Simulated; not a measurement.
# CHNa (triplet): wave-function methods side by side at scale of all distances = 0.893, cc-pVDZ, part 2 of 2

Gaussian basis; cc-pVDZ, core rule «outside noble gas», up to 6 orbitals frozen.

## (8) CCSDT(Q) on UHF

Input file in.yaml:

```yaml
crystal:
  periodic: [false, false, false]
  atoms:
    - {symbol: C, position_ang: [0.000000, 0.000000, 0.323924]}
    - {symbol: Na, position_ang: [0.000000, 0.000000, -1.631942]}
    - {symbol: H, position_ang: [0.000000, 0.000000, 1.308018]}
basis:
  gaussian: {orbitals: cc-pVDZ}
magnetization: {spin_polarized: true, initial_magnetization: 2}
correlation: {method: ccsdt_q, electrons: outside_noble_gas}
```

Launch:

```console
$ dft run in.yaml --threads 1 --pin off --events-out ev --progress --plain --max-ram 2393MiB
```

Log, shortened:

```text
Functional definition: HF
  name "HF"
  cite "Fock, Z. Phys. 61, 126 (1930) doi:10.1007/BF01340294"
  parent pbe
[...]
659 factors; integrals over basis functions are off by at most 1.7e-7 eV
[...]
mean field -5446.72302671 eV, -200.1633793100 hartree, gradient 2.6e-6 eV, S^2 2.018172; 2 other end points of the search recorded, 0 dependent functions left out
determinant -5446.72302671 eV, -200.1633793100 hartree, with singles and doubles -5449.87872072 eV, -200.2793489261 hartree
determinant -5444.28371234 eV, -200.0737361605 hartree, with singles and doubles -5447.10088527 eV, -200.1772653560 hartree
determinant -5443.26330868 eV, -200.0362370176 hartree, with singles and doubles -5446.29451612 eV, -200.1476318363 hartree
6 core orbitals not correlated: weight in the atoms' cores, before any rotation towards them, 0.999 or more for the frozen orbitals, at most 0.000 for the correlated occupied ones
reference -5446.72302671 eV, -200.1633793100 hartree; 4, 2 occupied and 27, 29 virtual orbitals, 659 factors
second order -2.65641437 eV of doubles, -0.00000000 eV of singles
cycle   1  -3.03897782 eV  change   -3.8e-1 eV  update   5.0e-2
[...]
cycle  18  -3.25163542 eV  change    7.3e-7 eV  update   6.9e-7
perturbative correction -0.00437131 eV, -0.0001606427 hartree
Total energy: -5449.97903344 eV, -200.2830353505 hartree
```

It took 3.5 s on 1 thread of Arm Neoverse V2, shared host.

From the report: ⟨S²⟩ of the determinant 2.018 (pure triplet: 2.00); correlation -3.2560 eV; T1 0.017; largest double amplitude 0.03.

## (9) CASSCF and MRCISD+Q, 4 electrons in 4 orbitals

Edit in.yaml of step 8 so:

```diff
@@ -8,3 +8,3 @@
   gaussian: {orbitals: cc-pVDZ}
-magnetization: {spin_polarized: true, initial_magnetization: 2}
-correlation: {method: ccsdt_q, electrons: outside_noble_gas}
+magnetization: {spin_polarized: false, initial_magnetization: 2}
+correlation: {method: fic_mrcisd_q, electrons: outside_noble_gas, active_space: {window: {electrons: 4, orbitals: 4}}}
```

The command is unchanged.

Log, shortened:

```text
Functional definition: HF
  name "HF"
  cite "Fock, Z. Phys. 61, 126 (1930) doi:10.1007/BF01340294"
  parent pbe
[...]
344 factors; integrals over basis functions are off by at most 3.8e-4 eV
[...]
mean field -5446.57616829 eV, -200.1579823629 hartree, gradient 6.7e-6 eV, S^2 2.000000; 0 other end points of the search recorded, 0 dependent functions left out
reference -5446.57616829 eV, -200.1579823629 hartree; 10, 8 occupied and 27, 29 virtual orbitals, 344 factors
state -5446.97535921 eV, -200.1726523586 hartree
contracted CI cycle   1: correlation 0.00000000 eV, 0.0000000000 hartree, residual 1.37e1 eV
contracted CI cycle   2: correlation -2.72515369 eV, -0.1001475509 hartree, residual 2.63e0 eV
contracted CI cycle   3: correlation -2.83650405 eV, -0.1042396012 hartree, residual 6.94e-1 eV
contracted CI cycle   4: correlation -2.84759189 eV, -0.1046470717 hartree, residual 2.70e-1 eV
contracted CI cycle   5: correlation -2.84964328 eV, -0.1047224590 hartree, residual 1.21e-1 eV
contracted CI cycle   6: correlation -2.85003154 eV, -0.1047367272 hartree, residual 5.61e-2 eV
contracted CI cycle   7: correlation -2.85011411 eV, -0.1047397617 hartree, residual 2.53e-2 eV
contracted CI cycle   8: correlation -2.85012917 eV, -0.1047403150 hartree, residual 1.04e-2 eV
contracted CI cycle   9: correlation -2.85013150 eV, -0.1047404008 hartree, residual 3.95e-3 eV
contracted CI cycle  10: correlation -2.85013183 eV, -0.1047404130 hartree, residual 1.46e-3 eV
contracted CI cycle  11: correlation -2.85013188 eV, -0.1047404146 hartree, residual 5.61e-4 eV
state -5446.97535921 eV, -200.1726523586 hartree; corrected -5449.98320057 eV, -200.2831884896 hartree
Total energy: -5449.98320057 eV, -200.2831884896 hartree
```

Wall time 0.66 s (1 thread of Arm Neoverse V2, shared host).

From the report: 10 determinants; active occupations 1.99, 1.00, 1.00, 0.01.

## (10) CASSCF and NEVPT2, 4 electrons in 4 orbitals

Edit in.yaml of step 9 so:

```diff
@@ -9,2 +9,2 @@
 magnetization: {spin_polarized: false, initial_magnetization: 2}
-correlation: {method: fic_mrcisd_q, electrons: outside_noble_gas, active_space: {window: {electrons: 4, orbitals: 4}}}
+correlation: {method: sc_nevpt2, electrons: outside_noble_gas, active_space: {window: {electrons: 4, orbitals: 4}}}
```

Launched as before.

Log:

```text
Functional definition: HF
  name "HF"
  cite "Fock, Z. Phys. 61, 126 (1930) doi:10.1007/BF01340294"
  parent pbe
  exchange = exact_x
  correlation = 0
344 factors; integrals over basis functions are off by at most 3.8e-4 eV
mean field evaluation 1: about -5445.8034 eV, gradient 1.5e1 eV
mean field evaluation 2: about -5445.8237 eV, gradient 1.5e1 eV
mean field evaluation 4: about -5446.3897 eV, gradient 6.6e0 eV
mean field evaluation 8: about -5446.5609 eV, gradient 6.2e-1 eV
mean field -5446.57616829 eV, -200.1579823629 hartree, gradient 6.7e-6 eV, S^2 2.000000; 0 other end points of the search recorded, 0 dependent functions left out
reference -5446.57616829 eV, -200.1579823629 hartree; 10, 8 occupied and 27, 29 virtual orbitals, 344 factors
state -5446.97535921 eV, -200.1726523586 hartree
state -5446.97535921 eV, -200.1726523586 hartree; corrected -5449.35370958 eV, -200.2600551223 hartree
Total energy: -5449.35370958 eV, -200.2600551223 hartree
```

Wall time 0.45 s (1 thread of Arm Neoverse V2, shared host).

From the report: 10 determinants; active occupations 1.99, 1.00, 1.00, 0.01.

## (11) Full CI

Edit in.yaml of step 10 so:

```diff
@@ -9,2 +9,2 @@
 magnetization: {spin_polarized: false, initial_magnetization: 2}
-correlation: {method: sc_nevpt2, electrons: outside_noble_gas, active_space: {window: {electrons: 4, orbitals: 4}}}
+correlation: {method: fci, electrons: outside_noble_gas}
```

The command is unchanged.

Log:

```text
Functional definition: HF
  name "HF"
  cite "Fock, Z. Phys. 61, 126 (1930) doi:10.1007/BF01340294"
  parent pbe
  exchange = exact_x
  correlation = 0
659 factors; integrals over basis functions are off by at most 1.7e-7 eV
mean field evaluation 1: about -5445.8036 eV, gradient 1.5e1 eV
mean field evaluation 2: about -5445.8239 eV, gradient 1.5e1 eV
mean field evaluation 4: about -5446.3898 eV, gradient 6.6e0 eV
mean field evaluation 8: about -5446.5611 eV, gradient 6.1e-1 eV
mean field -5446.57629249 eV, -200.1579869272 hartree, gradient 6.1e-6 eV, S^2 2.000000; 0 other end points of the search recorded, 0 dependent functions left out
mean field evaluation 16: about -5445.6105 eV, gradient 1.3e1 eV
6 core orbitals not correlated: weight in the atoms' cores, before any rotation towards them, 0.999 or more for the frozen orbitals, at most 0.000 for the correlated occupied ones
reference -5446.57629249 eV, -200.1579869272 hartree; 4, 2 occupied and 27, 29 virtual orbitals, 659 factors
state -5449.97796673 eV, -200.2829961495 hartree
Total energy: -5449.97796673 eV, -200.2829961495 hartree
```

Wall time 54 s (1 thread of Arm Neoverse V2, shared host); peak memory 0.58 GiB.

From the report: 5,037,396 determinants, symmetry A2.

## (12) How many determinants matter

Natural occupations of the FCI state about the gap (report; correlated orbitals 1 to 10): 1.964, 1.943, 0.987, 0.987, 0.031, 0.021, 0.013, 0.013, 0.009, 0.007. The count of effectively unpaired electrons, Σ n²(2 − n)², is 2.02; a single determinant of this spin has 2.

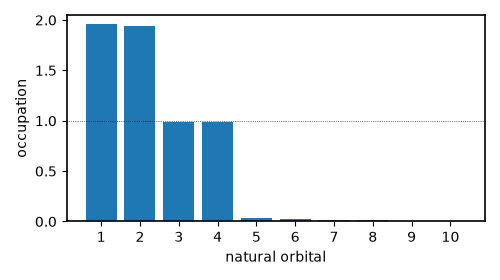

Natural occupations of the FCI state.

## (13) The ladder

The yardstick is full CI for this spin, exact in this basis with these frozen cores. Rows without a time are mean-field rows or come out of runs for another level: lower rungs of the coupled-cluster runs, CASSCF and MRCISD of the multireference runs, or the Hartree-Fock search. The times of RCCSD(T), UCCSD(T) include forces.

Differences are taken before rounding.

```
       method  energy from the lowest ROHF (meV)  from FCI (meV)    time
          ROHF                               0.0         +3401.8        
          UHF                            -146.7         +3255.1        
         RMP2                           -2795.5          +606.3        
         UMP2                           -2803.1          +598.7        
         CISD                           -3229.7          +172.1  0.81 s
        RCCSD                           -3316.6           +85.1        
        UCCSD                           -3319.9           +81.9        
     RCCSD(T)                           -3382.8           +19.0   1.3 s
     UCCSD(T)                           -3383.7           +18.1   1.2 s
      BCCD(T)                           -3382.5           +19.3  0.75 s
       RCCSDT                           -3397.6            +4.2        
       UCCSDT                           -3398.5            +3.3        
    RCCSDT(Q)                           -3401.8             0.0   3.9 s
    UCCSDT(Q)                           -3402.9            -1.1   3.5 s
  CASSCF pair                            -399.2         +3002.6        
  NEVPT2 pair                           -2777.5          +624.3  0.45 s
  MRCISD pair                           -3249.3          +152.5        
MRCISD+Q pair                           -3407.0            -5.2  0.66 s
          FCI                           -3401.8               0    54 s
```

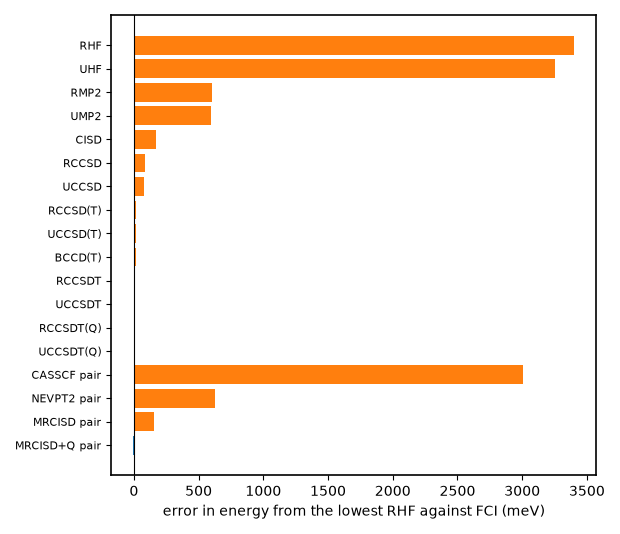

How far each level lands from FCI.

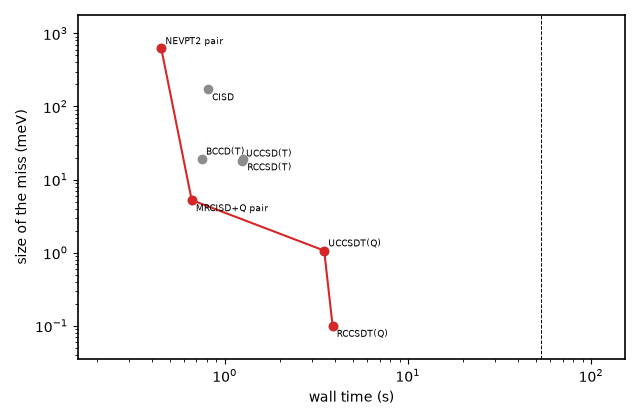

Accuracy for the time spent; red marks the levels that beat every quicker one drawn (of those quicker than the yardstick), and the dashed line is the time of FCI. Misses under 0.1 meV are drawn at that value. Times are from a shared host.

## (14) Results

What follows sums up all 2 parts.

| quantity | value |
| --- | --- |
| FCI from the ROHF energy | -3.4018 eV |
| RMP2 from FCI | +606.3 meV |
| UMP2 from FCI | +598.7 meV |
| RCCSD from FCI | +85.1 meV |
| RCCSD(T) from FCI | +19.0 meV |
| UCCSD(T) from FCI | +18.1 meV |
| RCCSDT(Q) from FCI | 0.0 meV |
| UCCSDT(Q) from FCI | -1.1 meV |
| NEVPT2 pair from FCI | +624.3 meV |
| MRCISD+Q pair from FCI | -5.2 meV |
| levels within 1 kcal/mol (43 meV) | RCCSD(T), UCCSD(T), BCCD(T), RCCSDT, UCCSDT, RCCSDT(Q), UCCSDT(Q), MRCISD+Q pair |
| T1 diagnostic | 0.026 |
| effectively unpaired electrons | 2.02 |

In words: RCCSD(T) misses by +19.0 meV, 0.6 % of the correlation energy. MRCISD+Q pair falls below full CI: the +Q correction isn't variational, and the cores differ from full CI's. One determinant dominates. Of the multireference levels listed MRCISD+Q pair comes nearest in total energy (-5.2 meV), which doesn't show that its space is the better one. These misses are within one basis, not against nature; the frozen cores of restricted and unrestricted runs differ, which can shift their rows.

Levels on UHF freeze UHF's core orbitals, full CI those of ROHF, so the U rows can settle a little off it for that reason alone.

With open shells the CI space here admits some higher excitations, so it is larger than plain CISD.

RCCSDT(Q) reaches 0.0 meV from the reference in 3.9 s, where FCI took 54 s; the quickest level in the cost chart, NEVPT2 pair, takes 0.45 s and misses by 624.3 meV.
